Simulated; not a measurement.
# The antisite C_Si (site 2) in SiC (P6_3mc) at charge 0, part 2 of 2

One charge state (0) of a antisite in SiC (P6_3mc), run in a cell of 108 host atoms with 1 Si taken out and 1 C put in.

Plane-wave PAW DFT, r2SCAN; relaxation and single points of a defect supercell.

So far. Step 2 (Relaxation, r2SCAN): Among the atoms that came to bonding distance: C45–C51 1.70 Å (from 1.88); C57–C51 1.69 Å (from 1.88); C59–C51 1.68 Å (from 1.89).

### 3. Single point

Level of this step: plane-wave PAW DFT, r2SCAN; single point of a neutral defect supercell on the structure relaxed with r2SCAN; PAW set soft_1.

Defect states can disperse in a cell of this size, so the energy is taken again at a 2×2×2 shifted mesh, on the relaxed structure. This run also reports how far each state near the gap is spread.

The sampling is now a 2×2×2 shifted mesh.

The input, q0.point/input.yaml:

```yaml
crystal:
  checkpoint: "../q0.relax.run"
  host: checkpoint
basis:
  ecutwfc: 500
  xc_grid: 2
hamiltonian:
  xc: r2scan
  pseudopotentials: { kind: paw, paw: { folder: soft_1 } }
kpoints:
  mp_grid: { grid: [2, 2, 2], shift: [0.5, 0.5, 0.5] }
scf:
  occupations: { method: fermi_dirac, width: 0.01 }
  max_iter: 100
output:
  forces: true
  eigenvalues: true
  charged_corrections:
    epsilon: [7.09, 7.09, 7.35]
    static_epsilon: [10.43, 10.43, 10.95]
    defect_position: [0.555556, 0.444444, 0.666501]
  eigenstates: { localisation: true }
  populations: true
  band_densities: [{ bands: [v1, v1] }, { bands: [c1, c1] }]
  write_density: true
  write_potential: true
  volumetric_format: npy
checkpoint:
  read: "../q0.relax.run"
  write: "../q0.point.run"
  compress: false
  write_wavefunctions: false
  write_every: 100000
```

On the command line:

```
> dft run input.yaml --threads 8 --pin off --max-ram 15073MiB --backend cpu --events-out ev --progress --plain --runs-dir out
```

Numbers of over 12 decimals in the logs are rounded to 6 here.

Log:

```text
[...]
crystal.checkpoint: the structure is that of <dir>, a `relax` run, at its step 6: its result, under r2scan at a charge of 0 e; 108 atoms read, 0 with a starting moment; crystal.structure_sha256 for this input is
[...]
Crystal: 108 atoms, lattice volume = 1116.095 Å³
Basis set: ecut = 500 eV, 28399 PW (Γ), exchange–correlation on 144×144×240 points (8 copies of the dense FFT grid, shifted against one another)
Bands: 324, of which v1, the nominal top of the filled ones, is band 216 counted from 1 (215 counted from 0)
Symmetry: 1 space group operations
[...]
k-points: 4 of 8 (time reversal used)
[...]
SCF iter   6: F=-47740.531974 eV  HF=-47740.531974 eV  |F-HF|=8.07e-9  |Δ(HF+E_count)|=   2.57e-7  Δρ=2.79e-6  dr2=7.22e-8  dr2_τ=5.00e-9  ethr=2.31e-11  ⟨swp⟩=12.2  Hψ=9936  notcnv=0
SCF 1 converged in 6 iterations: F = -47740.531974 eV  dr2 = 7.22e-8
[...]
SCF converged after 6 iterations
Free energy (F): -47740.531974 eV
[...]
Internal energy: -47740.531974 eV  (E = F + TS)
E sigma→0 (E₀):  -47740.531974 eV
Fermi energy:    10.644674 eV
[...]
--- Forces (eV/Å), atoms counted from 1 ---
  atom   1  Si     0.04607673    -0.01940876     0.03018746
  atom   2  Si    -0.03792133     0.03432464     0.03817542
  [... 34 atoms left out ...]
  atom  37  Si     0.04227624    -0.02015713     0.04171536
  [... 7 atoms left out ...]
  atom  45  C     -0.09429164    -0.03747309    -0.06456333
  [... 3 atoms left out ...]
  atom  49  Si     0.04616327    -0.02587814     0.03910324
  [... 1 atom left out ...]
  atom  51  C      0.03619938    -0.01774192     0.02733124
  [... 5 atoms left out ...]
  atom  57  C     -0.02023481     0.01219785    -0.03108021
  [... 1 atom left out ...]
  atom  59  C     -0.02468175    -0.00826163     0.00561183
  [... 25 atoms left out ...]
  atom  85  Si     0.03128306    -0.02377552     0.03483148
  [... 3 atoms left out ...]
  atom  89  Si     0.03656408    -0.02036841     0.04218134
  [... 3 atoms left out ...]
  atom  93  C     -0.01753390     0.10639129    -0.04144544
  [... 7 atoms left out ...]
  atom 101  Si     0.04226856     0.00999389     0.04097071
  [... 7 atoms left out ...]
  max |Σ_I F_I| component: 4.97e-2 eV/Å
--- Band table (eV) ---
[...]
[... further k-points left out ...]
--- Löwdin populations: 108 sites ---
  site symbol       q [e]
     0     Si      2.9312
     1     Si      2.9361
  [... 34 atoms left out ...]
    36     Si      2.9574
  [... 7 atoms left out ...]
    44      C      4.6947
  [... 3 atoms left out ...]
    48     Si      2.9576
  [... 1 atom left out ...]
    50      C      3.8946
  [... 5 atoms left out ...]
    56      C      4.6944
  [... 1 atom left out ...]
    58      C      4.6960
  [... 25 atoms left out ...]
    84     Si      2.9575
  [... 3 atoms left out ...]
    88     Si      2.9702
  [... 3 atoms left out ...]
    92      C      4.6946
  [... 7 atoms left out ...]
   100     Si      2.9701
  [... 7 atoms left out ...]
  spilling = 0.009994 (of n_electrons = 432.000000)
--- Band densities, each state counted as filled ---
  window                                       electrons  max residual (eV)  cut levels
  bands: [v1, v1]                               2.000000             2.8e-9           0
  bands: [c1, c1]                               2.000000             2.6e-4           0
```

The job ended after 2 min (8 threads of Arm Neoverse V1, shared host; peak memory 8.1 GiB).

Reading the cycles: dr2 is the Hartree energy of the density residual (eV), the measure of convergence; HF is the Harris–Foulkes estimate of the energy, which meets the free energy F at convergence.

Under r2SCAN at a 2×2×2 shifted mesh the largest force component on this structure is 0.11 eV/Å, so it isn't at rest in these settings.

States next to the filling edge at the first k-point, on the run's own zero (eigenstates.tsv). The participation number counts the atoms that a state is spread over, of 108; bands count from 0.

| spin | band | energy (eV) | occupation | participation | largest share on | share |
| --- | --- | --- | --- | --- | --- | --- |
| both | 210 | 8.615 | 2.00 | 76.5 | C45 | 0.03 |
| both | 211 | 8.728 | 2.00 | 73.2 | C79 | 0.02 |
| both | 212 | 8.860 | 2.00 | 75.3 | C19 | 0.02 |
| both | 213 | 8.878 | 2.00 | 70.9 | C45 | 0.03 |
| both | 214 | 8.964 | 2.00 | 81.9 | C93 | 0.02 |
| both | 215 | 9.096 | 2.00 | 80.6 | C93 | 0.02 |
| both | 216 | 12.147 | 0.00 | 100.3 | Si87 | 0.02 |
| both | 217 | 12.191 | 0.00 | 92.4 | Si28 | 0.02 |
| both | 218 | 12.442 | 0.00 | 94.5 | Si39 | 0.02 |
| both | 219 | 12.506 | 0.00 | 89.5 | Si87 | 0.02 |
| both | 220 | 12.695 | 0.00 | 104.6 | Si64 | 0.01 |

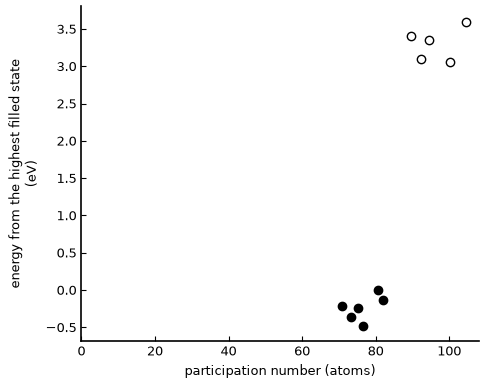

States next to the filling edge at the first k-point: energy against spread. Filled marks are occupied, open marks empty.

Under r2SCAN at the first k-point of a 2×2×2 shifted mesh, the highest filled state is spread over 81 of 108 atoms, and the lowest empty one, 3.05 eV above it, is spread over 100 of 108 atoms.

Löwdin populations of the atoms near the centre, and their excess over far atoms of the same element, which can also hold differences between inequivalent host sites (the log counts sites from 0):

| atom | distance from the centre (Å) | electrons | excess |
| --- | --- | --- | --- |
| C51 | 0.01 | 3.895 | -1.080 |
| C59 | 1.69 | 4.696 | -0.279 |
| C93 | 1.69 | 4.695 | -0.280 |
| C57 | 1.69 | 4.694 | -0.280 |
| C45 | 1.69 | 4.695 | -0.280 |
| Si49 | 3.02 | 2.958 | 0.012 |
| Si85 | 3.03 | 2.957 | 0.012 |
| Si37 | 3.03 | 2.957 | 0.012 |

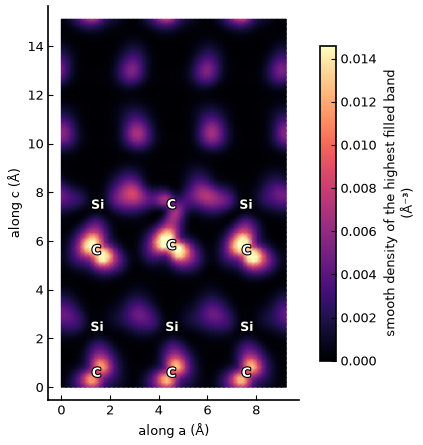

Smooth density of the highest filled band in the ac plane at fractional y = 0.444, through the centre, with atoms of Si and C within 0.45 Å of it.

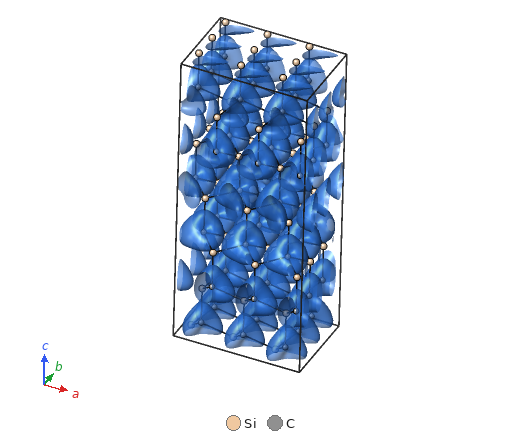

Surface of smooth density of the highest filled band = 0.0028 Å⁻³, which holds about 70 % of the integral of its size.

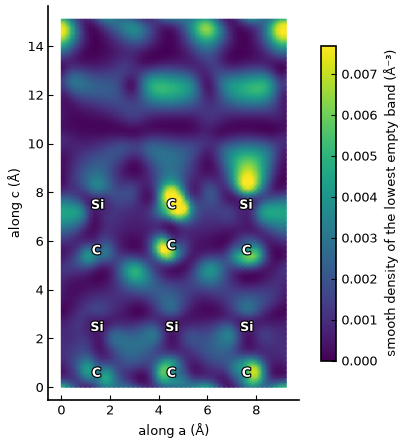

Smooth density of the lowest empty band in the ac plane at fractional y = 0.444, through the centre, with atoms of Si and C within 0.45 Å of it.

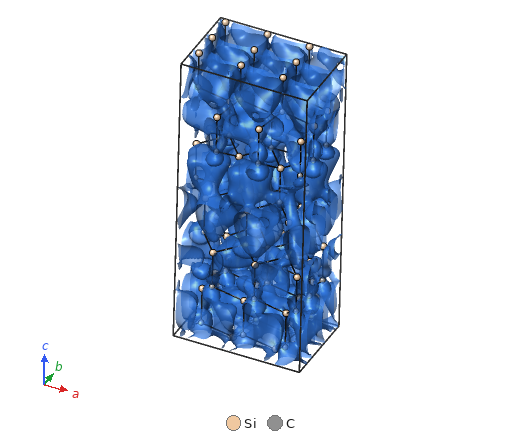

Surface of smooth density of the lowest empty band = 0.0018 Å⁻³, which holds about 70 % of the integral of its size.

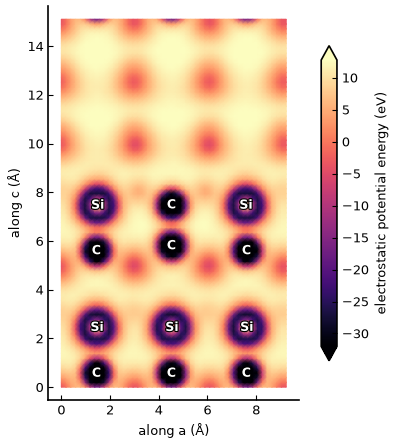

Electrostatic potential energy in the ac plane at fractional y = 0.444, through the centre, with atoms of Si and C within 0.45 Å of it. With pseudopotentials it is smooth inside the atoms' cores, unlike the true potential.

### 4. Results

```
charge                                                                 : 0
total moment                                                           : none, the run has no spin polarisation
energy gained in the first finished relaxation of this state as set up : 4.28 eV, from the randomly displaced start
largest displacement from the ideal sites                              : 0.20 Å
neighbours of C51                                                      : C 1.68, C 1.69, C 1.70, C 1.70, Si 3.02, Si 3.03, Si 3.03, Si 3.03, Si 3.03, Si 3.04, Si 3.04, Si 3.04, Si 3.04, Si 3.04 Å
move of C51 off its site                                               : 0.01 Å
highest filled state at the first k-point                              : spread over 81 of 108 atoms
lowest empty state at the first k-point                                : 3.05 eV above it, spread over 100 of 108 atoms
```

At charge 0 the cell relaxes by 4.28 eV from its start (a figure that depends in part on that start) in its first finished relaxation; after the last one (r2SCAN) atoms stand up to 0.20 Å from the ideal sites; at the first k-point the highest filled state is spread over 81 of 108 atoms and the lowest empty one lies 3.05 eV above it. place-levels (r2SCAN) holds charge 0 at 0 μB, and puts (+1/0) at 0.00 eV (with band filling) and (0/−1) at 2.41 eV (with band filling) above the valence top, with a gap of 2.37 eV. The energy fell by 4.277 eV from the randomly displaced start; against the sites as typed, C59 ends farthest off, by 0.20 Å, once the mean shift is taken out. What this leaves open: r2SCAN makes the gap too small and tends to spread out bound carriers; force components of up to 0.11 eV/Å remain in a run at the final settings.

[Logs are printed without paths, hosts, clocks, repeated set-up lines and the standing remarks that a program may print on its own settings, such as how far it seeks lower states.]

[Hosts, paths, dates, database ids (printed as entryN), source tags and the programs' standing remarks are cut or masked in the printed files.]

[A defect's name tells the site on which it was built; relaxed atoms can leave that site.]

[For some hosts the program warned that the k-mesh of the response run may be too coarse for force constants and the static dielectric constant; such warnings are not shown here.]
